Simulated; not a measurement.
# Relaxation around S on the O site in LiLaO₂

S on the O site in LiLaO₂, a crystal with space group P2₁/c: charge state +1, in a supercell of 64 atoms whose total spin moment was set to 1 μB. The atoms were relaxed with PBEsol.

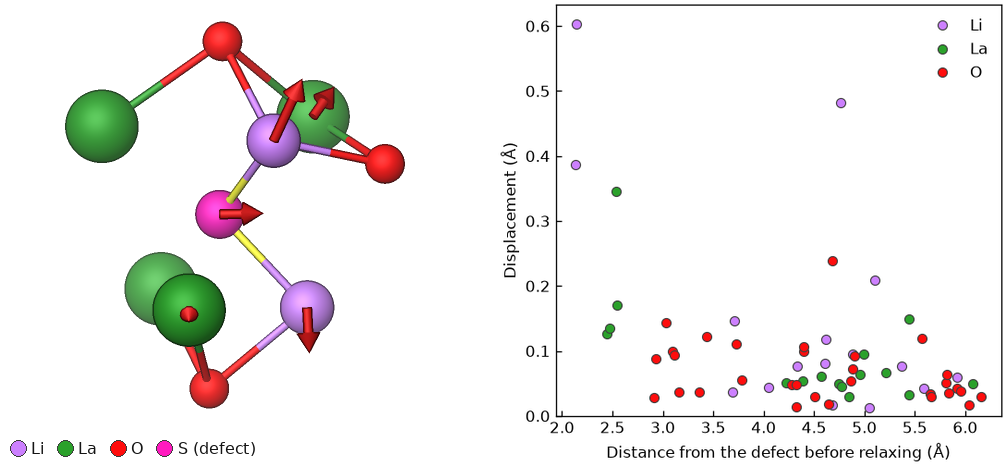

Left: the surroundings of the defect before relaxing, with arrows 2 times as long as the displacements. Right: how far each other atom moves.

The nearest neighbours of the S atom are two Li. Their distance from it grows from 2.14 to 2.37 Å on average. They don't all do so alike: afterwards they lie between 2.24 and 2.50 Å away. S itself leaves the site's centre by 0.39 Å. The largest displacement of another atom is 0.60 Å; beyond 4.8 Å, half the shortest distance between a defect and its periodic image, no atom moves by more than 0.21 Å.

The run (relaxation of atoms, PBEsol, spin-polarised, Li16La16SO31, 64 atoms, charge +1, k-mesh 1×1×1, cutoff 420 eV) took 2.6 min on 4 threads of Arm Neoverse V1, shared host.
